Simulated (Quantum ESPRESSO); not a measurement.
# Y(001) seen layer by layer

A slab of Y (space group P6₃/mmc) with (001) faces, 6 atomic planes thick (a = 3.647 Å in the plane). The left map weighs each state by its share in the outer layers of one face and the vacuum above them, the right one by its share in a slice in the middle. Taken from a PBEsol calculation by Quantum ESPRESSO (a plane-wave cutoff of 544 eV and 12 × 12 × 1 k-points). Zero is the Fermi level.

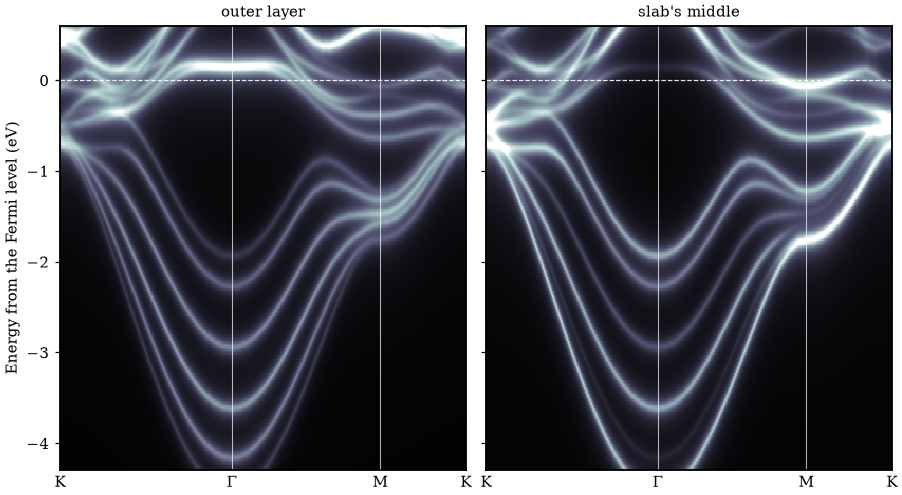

Of the levels at the labelled points, these lie mostly in the outer regions and hardly in the middle one:

```
point  energy (eV)  weight in the two outer regions (%)  weight in the middle region (%)
    K         0.53                                   96                                0
    Γ         0.16                                   94                                0
    Γ         0.14                                   90                                1
```

A surface state looks like this in a slab calculation. For comparison, half of all levels shown have more than 40 % of their weight in the outer regions and more than 12 % in the middle one. In a film of 6 planes other surface states can reach the middle too and so miss this list.

Bulk bands come out as bundles of lines, one for each standing wave across the film, where a thick crystal would show a filled area. For this picture levels are drawn 100 meV wide (full width at half height), and joined by number between the computed points, so a crossing can look like a narrow gap; bright means much weight. Each panel has its own colour scale. Spin–orbit coupling is left out.

Wall times in the study that this comes from, which may hold more runs than are used here (Quantum ESPRESSO's pw.x, PBEsol, Y, 6 atoms, cutoff 544.2 eV), all on 4 MPI ranks of AMD EPYC 9R45 (Zen 5), shared host:

| run | k-mesh | wall time |
| --- | --- | --- |
| SCF | 12×12×1 | 37 s |
| bands at fixed density | – | 56 s |

Each time is that of one step. Some steps read the files of earlier runs, which need not all be listed here.

[This study's Quantum ESPRESSO runs used version 7.5.]
